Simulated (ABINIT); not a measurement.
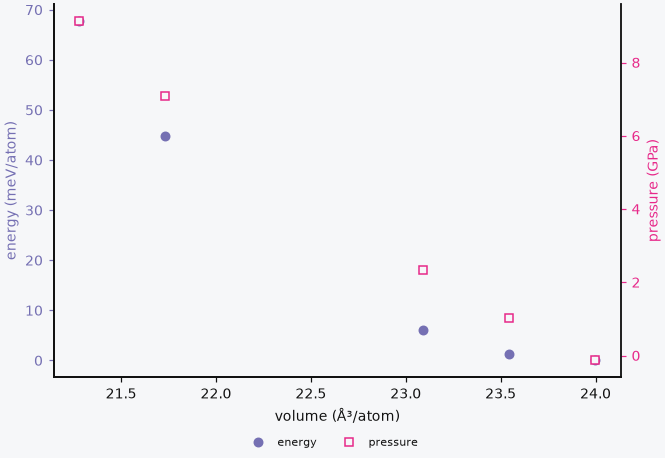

Plotted: energy and pressure against volume for Ge, space group Fd-3m (No. 227).

Starting cell:
```yaml
crystal:
  lattice:
    - [0.00000, 2.82891, 2.82891]
    - [2.82891, 0.00000, 2.82891]
    - [2.82891, 2.82891, 0.00000]
  atoms:
    - { symbol: Ge, position: [0.75000, 0.75000, 0.75000] }
    - { symbol: Ge, position: [0.50000, 0.50000, 0.50000] }
```

Method: plane-wave DFT, no spin polarisation; energies at scaled volumes of the given cell, shape and fractions fixed, counted from the fit's minimum, third-order Birch-Murnaghan fit (ABINIT 10.8.3). Level: PBE.

- k mesh: 8×8×8
- occupations: Fermi–Dirac
- smearing width: 0.05 eV
- potentials: SPMS NC PBE v1.0
- wave cutoff: 707.5 eV

The points at volume 22.19 Å³/atom and 22.64 Å³/atom are left out of the plot. What values does the calculation give there?

| volume (Å³/atom) | energy (meV/atom) | pressure (GPa) |
| --- | --- | --- |
| 22.19 | 27.33 | 5.30 |
| 22.64 | 14.59 | 3.74 |

Keep in mind: the fit and the printed pressures don't fully agree, or the minimum lies near the end of the range; pressures at fixed basis lie under the slope of the energies.

Timing: the PBE equation of state behind this (2 atoms in its input) took 2.4 min (wall time) on one thread of Arm Neoverse V2. The command was `abinit run.abi > log 2>&1`. The host was shared, so the time is rough.
